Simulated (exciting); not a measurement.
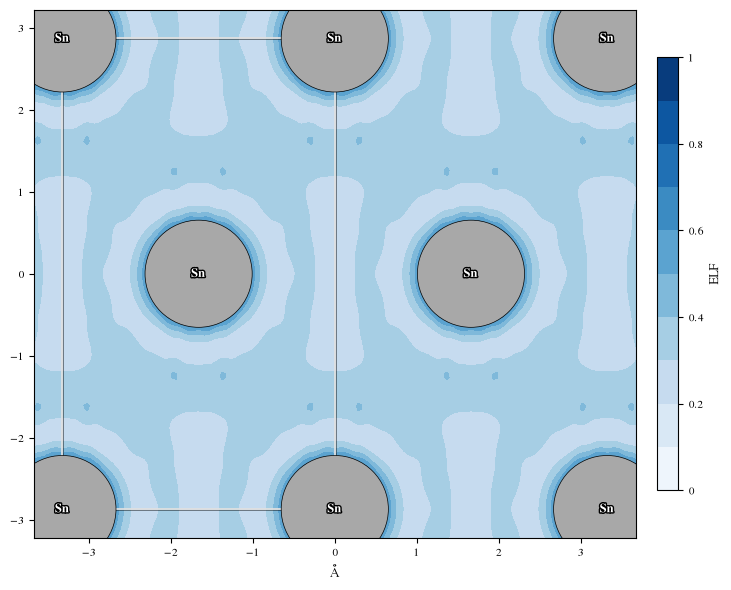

Figure 1: Sn. ELF on the (110) plane of the conventional cell. Grey discs cover the atomic cores.

Space group I4/mmm; a structure from a database of computed crystals, not necessarily the ambient phase.

Level of theory: exciting sodium, Kohn-Sham DFT of a periodic cell, BLYP, all-electron LAPW+lo, shipped species files.

The calculation treats all electrons.

```
Sn
1.0
     4.05838    0.00000    0.00000
     0.00000    4.05838    0.00000
     0.00000    0.00000    3.32152
Sn
2
Direct
  0.00000 0.00000 0.00000
  0.50000 0.50000 0.50000
```

> Describe what can be read from this map.

The plane passes through Sn nuclei. Sn–Sn (3.32 Å): the ELF is about 0.35 at the midpoint: no localised pair shows between them.

Run time: the BLYP single point behind this took 75 s of wall time on one thread of Arm Neoverse V1. The command was `OMP_NUM_THREADS=1 exciting_smp`. The host was shared with other jobs, which can slow a run.
